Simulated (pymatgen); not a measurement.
# X-ray and neutron powder patterns of K₃CrH₆O₆

K₃CrH₆O₆, trigonal, space group R3̄c (No. 167), with a = 10.900 Å and c = 11.302 Å (computed by DFT). Both patterns were computed from this one structure by kinematic theory, for Cu Kα radiation (1.5418 Å) and neutrons of 1.594 Å (nuclear scattering alone). The axis Q = 4π sin θ/λ doesn’t depend on the wavelength, so lines of the same planes stand at the same place.

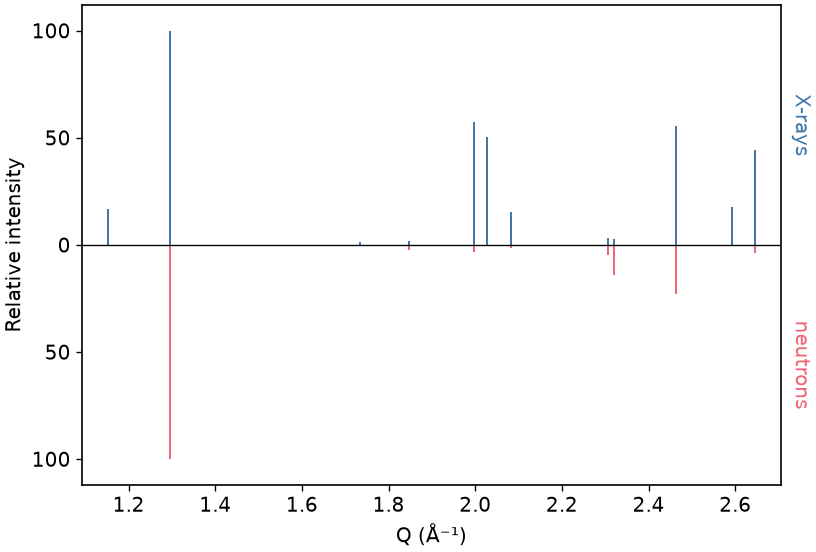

(012), at d = 4.849 Å, is the strongest line with both in the range shown. (300) goes from 58 % with X-rays to 4 % with neutrons. X-rays scatter from electrons, so Cr with 24 of them outweighs H with 1, and the atoms' scattering falls off towards high Q. Neutrons scatter from nuclei, without such a fall-off, and with scattering lengths that have nothing to do with the number of electrons: 3.6 fm for Cr, 3.7 fm for K, 5.8 fm for O and −3.7 fm for H. The negative sign of H means a phase opposite to that of the other nuclei. The X-ray pattern was computed with the atoms at rest, the neutron pattern with B factors of 0.9 to 2.0 Å². Both patterns are scaled to their strongest line in the range shown; lines under about 0.5 % are missing. Whether K₃CrH₆O₆ takes this structure at room conditions isn't tested here.

What the underlying runs cost (pymatgen, K3CrH6O6), all on 1 thread of Arm Neoverse N1, shared host:

| run | wall time |
| --- | --- |
| X-ray powder pattern | 2.3 s |
| neutron powder pattern | 2.4 s |
